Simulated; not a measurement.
Given this structure:

```
CELL_PARAMETERS angstrom
2.99160 0.00000 0.00000
0.00000 2.99160 0.00000
0.00000 0.00000 3.14118
ATOMIC_POSITIONS crystal
Al 0.00000 0.00000 0.00000
Ru 0.50000 0.50000 0.50000
```

What does this file describe?

The structure is one of AlRu. The lattice is primitive tetragonal and the space group P4/mmm (No. 123). One cell contains 1 Al, 1 Ru, 2 atoms in all. Neighbours within bonding distance: Al 8 and Ru 12. Not all metal-metal contacts are counted.

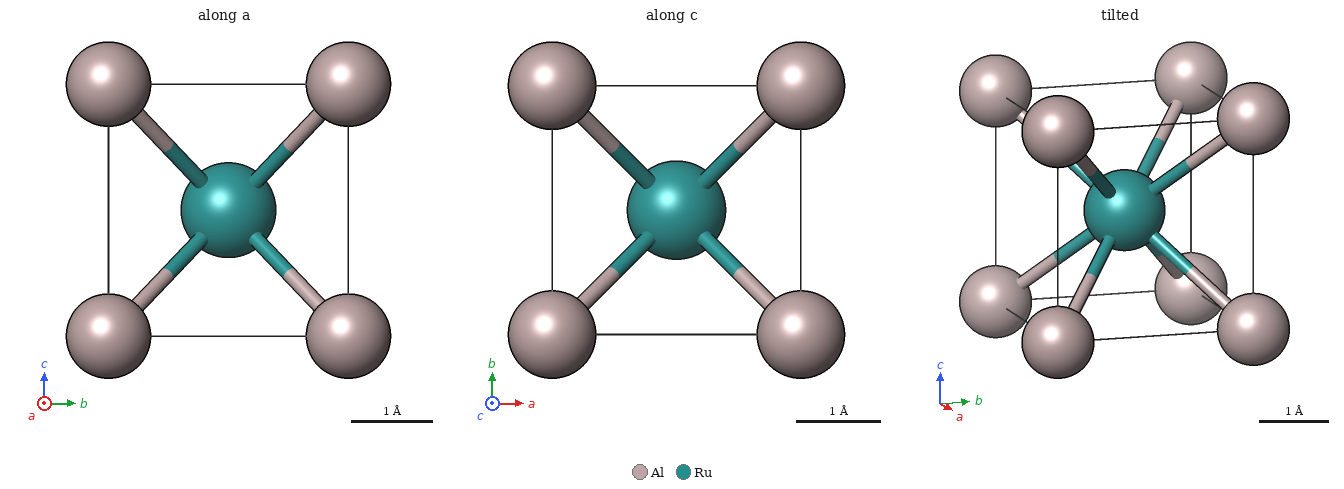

Structure drawing (ball-and-stick), viewed along the a axis, along the c axis and slightly off an axis. The lines enclose the conventional unit cell; boundary atoms appear with their images.

Origin of the cell: a structure as deposited in the Crystallography Open Database. The cell was then strained or its atoms displaced on purpose. It was run through an electronic-structure code as a DFT input.

At this level of theory the run's own cell isn't at rest (stretched, at -11 GPa), so its distances can differ from those at equilibrium, the more so the softer the solid.

The r2SCAN single point behind this (2 atoms in its input) took 8 s of wall time on one thread of Intel Xeon 6975P-C (Granite Rapids), with a peak memory of 0.54 GiB. The command was `dft run input.yaml --threads 1 --pin off --max-ram 2560MiB --backend cpu --events-out ev --progress --plain --runs-dir out`. The host was shared, and the program was a development build.
